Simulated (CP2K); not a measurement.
# CBr2F2 (dibromodifluoromethane): HF/3-21G

What is the energy change on altering one bond length of CBr2F2 (dibromodifluoromethane) at HF/3-21G? 

The calculation is run with CP2K 2026.2.

2 further runs of the same task are left out: 2 set aside as unsound or not needed.

**The experiment to reproduce.**

NIST CCCBDB quotes, for the gas: dipole moment 0.66 D.

How close the calculation comes is told below.

## 1. The structure to begin with

CBr2F2: 5 atoms, total charge 0, spin state singlet. SMILES: `FC(F)(Br)Br`. The shape is that of a PBE0-D4/def2-TZVP optimisation.

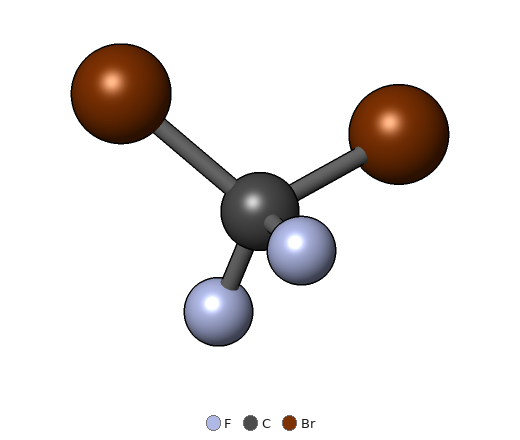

Viewed from a chosen angle; fluorine light blue, carbon dark grey, bromine brown.

## 2. A single-point energy at HF/3-21G

Contents of gas.inp:

```
&GLOBAL
 PROJECT gas
 RUN_TYPE ENERGY
 PRINT_LEVEL MEDIUM
&END GLOBAL

&FORCE_EVAL
 METHOD QS
 &DFT
  BASIS_SET_FILE_NAME ./3_21g.basis
  POTENTIAL_FILE_NAME POTENTIAL
  &QS
   METHOD GAPW
   EPS_DEFAULT 1.0E-10
  &END QS
  &MGRID
   CUTOFF 280
   REL_CUTOFF 50
   NGRIDS 4
  &END MGRID
  &POISSON
   PERIODIC NONE
   POISSON_SOLVER MULTIPOLE
  &END POISSON
  &SCF
   SCF_GUESS ATOMIC
   EPS_SCF 1.0E-07
   MAX_SCF 150
   ADDED_MOS 10
   &DIAGONALIZATION
    ALGORITHM STANDARD
   &END DIAGONALIZATION
   &MIXING
    METHOD DIRECT_P_MIXING
    ALPHA 0.4
   &END MIXING
  &END SCF
  &XC
   &XC_FUNCTIONAL NONE
   &END XC_FUNCTIONAL
   &HF
    FRACTION 1
    &SCREENING
     EPS_SCHWARZ 1.0E-10
    &END SCREENING
    &MEMORY
     MAX_MEMORY 1050
    &END MEMORY
   &END HF
  &END XC
  &PRINT
   &MOMENTS
    PERIODIC F
    REFERENCE COM
    MAX_MOMENT 1
   &END MOMENTS
   &MO ON
    ENERGIES T
    OCCUPATION_NUMBERS T
    NDIGITS 6
    &EACH
     QS_SCF 0
    &END EACH
    ADD_LAST NUMERIC
   &END MO
   &LOWDIN ON
   &END LOWDIN
   &HIRSHFELD OFF
   &END HIRSHFELD
  &END PRINT
 &END DFT
 &SUBSYS
  &CELL
   ABC 8.9 9.7 9.6
   PERIODIC NONE
  &END CELL
  &COORD
   SCALED T
   F    0.39408989   0.45281959   0.63689583
   C    0.50366292   0.45547938   0.54362500
   F    0.60591011   0.36333505   0.58067708
   Br   0.42342697   0.40665464   0.36310417
   Br   0.59413483   0.63666495   0.54217708
  &END COORD
  &KIND F
   BASIS_SET 3-21G
   POTENTIAL ALL
   LEBEDEV_GRID 194
   RADIAL_GRID 100
  &END KIND
  &KIND C
   BASIS_SET 3-21G
   POTENTIAL ALL
   LEBEDEV_GRID 194
   RADIAL_GRID 100
  &END KIND
  &KIND Br
   BASIS_SET 3-21G
   POTENTIAL ALL
   LEBEDEV_GRID 194
   RADIAL_GRID 100
  &END KIND
 &END SUBSYS
&END FORCE_EVAL
```

Started as:

```sh
$ OMP_NUM_THREADS=1 cp2k.psmp -i gas.inp > gas.out 2>&1
```

Standard output:

```text
CP2K| version string:                                       CP2K version 2026.2
[...]
 GLOBAL| Method name                                                        CP2K
[...]
 GLOBAL| Run type                                                         ENERGY
[...]
 DFT| Spin restricted Kohn-Sham (RKS) calculation                            RKS
 DFT| Multiplicity                                                             1
[...]
 DFT| Charge                                                                   0
[...]
 QS| Method:                                                                GAPW
[...]
 QS| Density cutoff [a.u.]:                                                140.0
[...]
 QS| Relative density cutoff [a.u.]:                                        25.0
[...]
                             - Atoms:                                          5
[...]
                             - Spherical basis functions:                     71
[...]
 Number of electrons:                                                         94
[...]
     1 P_Mix/Diag. 0.40E+00    1.5     0.67989924     -5356.3410542922 -5.36E+03
[...]
    16 DIIS/Diag.  0.73E-07    0.2     0.00000002     -5355.5325311115 -1.82E-12
  *** SCF run converged in    16 steps ***
[...]
  Overlap energy of the core charge distribution:               0.00000028987142
  Self energy of the core charge distribution:              -1620.50400568065083
  Core Hamiltonian energy:                                  -4142.50613172198246
  Hartree energy:                                             175.58071407372222
  Exchange-correlation energy:                                  0.00000000000000
  Hartree-Fock Exchange energy:                              -204.65954093681421
[...]
                     Mulliken Population Analysis
 #  Atom  Element  Kind  Atomic population                           Net charge
       1     F        1          9.352021                             -0.352021
       2     C        2          5.706191                              0.293809
       3     F        1          9.352196                             -0.352196
       4     Br       3         34.795155                              0.204845
       5     Br       3         34.794437                              0.205563
 # Total charge                             94.000000                  0.000000
[...]
  Dipole moment [Debye]
    X=  0.4399389E-01 Y=  0.6090847E+00 Z= -0.8193961E+00  Total=      1.0219245
 ENERGY| Total FORCE_EVAL ( QS ) energy [hartree]          -5355.532531111542994
[...]
```

Wall time 5.4 s (1 thread of AMD EPYC 9R45 (Zen 5), shared host); peak memory 0.5 GiB.

## 3. The distorted shape, same level

Contents of molecule.xyz:

```xyz
5

F     -1.211965    -0.640661     0.990470
C     -0.236765    -0.614861     0.095070
F      0.673235    -1.508661     0.450770
Br    -0.950865    -1.088461    -1.637930
Br     0.810000     1.669900     0.077000
```

Contents of run.inp:

```
&GLOBAL
  PROJECT_NAME run
  RUN_TYPE ENERGY
  PRINT_LEVEL MEDIUM
&END

&FORCE_EVAL
  METHOD QUICKSTEP
  &DFT
    BASIS_SET_FILE_NAME ./3_21g.basis
    POTENTIAL_FILE_NAME POTENTIAL
    ! Quickstep
    &QS
      METHOD GAPW
      EPS_DEFAULT 1.0E-10
    &END
    ! plane-wave cutoff in Ry
    &MGRID
      CUTOFF 280
      REL_CUTOFF 50
      NGRIDS 4
    &END
    &POISSON
      PERIODIC NONE
      POISSON_SOLVER MULTIPOLE
    &END
    ! self-consistent field
    &SCF
      SCF_GUESS ATOMIC
      EPS_SCF 1.0E-07
      MAX_SCF 100
      ADDED_MOS 5
      &DIAGONALIZATION
        ALGORITHM STANDARD
      &END
      &MIXING
        METHOD DIRECT_P_MIXING
        ALPHA 0.4
      &END
    &END
    &XC
      &XC_FUNCTIONAL NONE
      &END
      &HF
        FRACTION 1
        &SCREENING
          EPS_SCHWARZ 1.0E-10
        &END
        &MEMORY
          MAX_MEMORY 1050
        &END
      &END
    &END
    &PRINT
      &MOMENTS
        PERIODIC F
        REFERENCE COM
        MAX_MOMENT 1
      &END
      &MO ON
        ENERGIES T
        OCCUPATION_NUMBERS T
        NDIGITS 6
        &EACH
          QS_SCF 0
        &END
        ADD_LAST NUMERIC
      &END
      &LOWDIN ON
      &END
      &HIRSHFELD OFF
      &END
      &MO_MOLDEN ON
        NDIGITS 8
      &END
    &END
  &END
  ! atoms, cell and kinds
  &SUBSYS
    ! vacuum box
    &CELL
      ABC 9 10.2 9.6
      PERIODIC NONE
    &END
    &TOPOLOGY
      COORD_FILE_NAME molecule.xyz
      COORD_FILE_FORMAT XYZ
      &CENTER_COORDINATES
      &END
    &END
    &KIND F
      BASIS_SET 3-21G
      POTENTIAL ALL
      LEBEDEV_GRID 194
      RADIAL_GRID 100
    &END
    &KIND C
      BASIS_SET 3-21G
      POTENTIAL ALL
      LEBEDEV_GRID 194
      RADIAL_GRID 100
    &END
    &KIND Br
      BASIS_SET 3-21G
      POTENTIAL ALL
      LEBEDEV_GRID 194
      RADIAL_GRID 100
    &END
  &END
&END
```

Started as:

```sh
$ OMP_NUM_THREADS=1 cp2k.psmp run.inp > run.out
```

Standard output:

```text
CP2K| version string:                                       CP2K version 2026.2
[...]
 GLOBAL| Method name                                                        CP2K
[...]
 GLOBAL| Run type                                                         ENERGY
[...]
 DFT| Spin restricted Kohn-Sham (RKS) calculation                            RKS
 DFT| Multiplicity                                                             1
[...]
 DFT| Charge                                                                   0
[...]
 QS| Method:                                                                GAPW
[...]
 QS| Density cutoff [a.u.]:                                                140.0
[...]
 QS| Relative density cutoff [a.u.]:                                        25.0
[...]
                             - Atoms:                                          5
[...]
                             - Spherical basis functions:                     71
[...]
 Number of electrons:                                                         94
[...]
     1 P_Mix/Diag. 0.40E+00    1.5     0.76387317     -5355.8998634619 -5.36E+03
[...]
    20 DIIS/Diag.  0.39E-07    0.2     0.00000006     -5355.4792485074  0.00E+00
  *** SCF run converged in    20 steps ***
[...]
  Overlap energy of the core charge distribution:               0.00000017095150
  Self energy of the core charge distribution:              -1620.50400568065083
  Core Hamiltonian energy:                                  -4142.92661196040535
  Hartree energy:                                             175.90713374165190
  Exchange-correlation energy:                                  0.00000000000000
  Hartree-Fock Exchange energy:                              -204.49396057134453
[...]
                     Mulliken Population Analysis
 #  Atom  Element  Kind  Atomic population                           Net charge
       1     F        1          9.335195                             -0.335195
       2     C        2          5.470133                              0.529867
       3     F        1          9.335521                             -0.335521
       4     Br       3         34.747749                              0.252251
       5     Br       3         35.111402                             -0.111402
 # Total charge                             94.000000                  0.000000
[...]
  Dipole moment [Debye]
    X= -0.8476467E+00 Y= -0.1129982E+01 Z= -0.1126400E+01  Total=      1.8066933
 ENERGY| Total FORCE_EVAL ( QS ) energy [hartree]          -5355.479248507434022
[...]
```

It took 7.5 s on 1 thread of AMD EPYC 9R45 (Zen 5), shared host; peak memory 0.54 GiB.

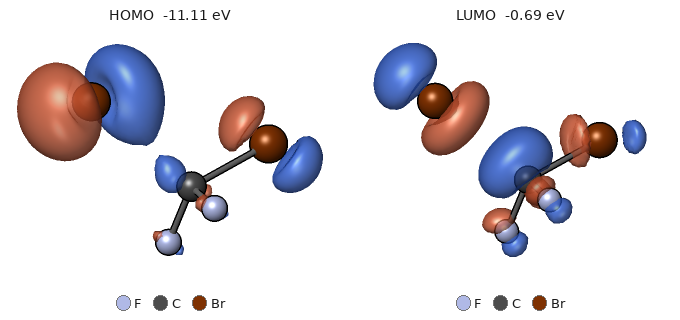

Frontier orbitals of this run, surfaces at ±0.2 Å^-3/2.

## 4. Outcome

At HF/3-21G:

| quantity | value |
| --- | --- |
| first shape: total energy | -5355.53253 Eh |
| first shape: dipole moment | 1.02 D |
| first shape: HOMO energy | -11.44 eV |
| first shape: LUMO energy | 2.32 eV |
| first shape: HOMO–LUMO gap | 13.77 eV |
| distorted shape: total energy | -5355.47925 Eh |
| distorted shape: dipole moment | 1.81 D |
| distorted shape: HOMO energy | -11.11 eV |
| distorted shape: LUMO energy | -0.69 eV |
| distorted shape: HOMO–LUMO gap | 10.42 eV |
| energy change with the C2–Br5 bond stretched from 1.933 to 2.513 Å | 1.450 eV |

What this shows: With the C2–Br5 bond stretched from 1.933 to 2.513 Å the energy rises by 1.45 eV (140 kJ/mol). The first shape isn't relaxed at this level, so the change isn't measured from a minimum. The measured dipole moment is 0.66 D (NIST CCCBDB); the computed value is 0.36 D (55 %) too high.
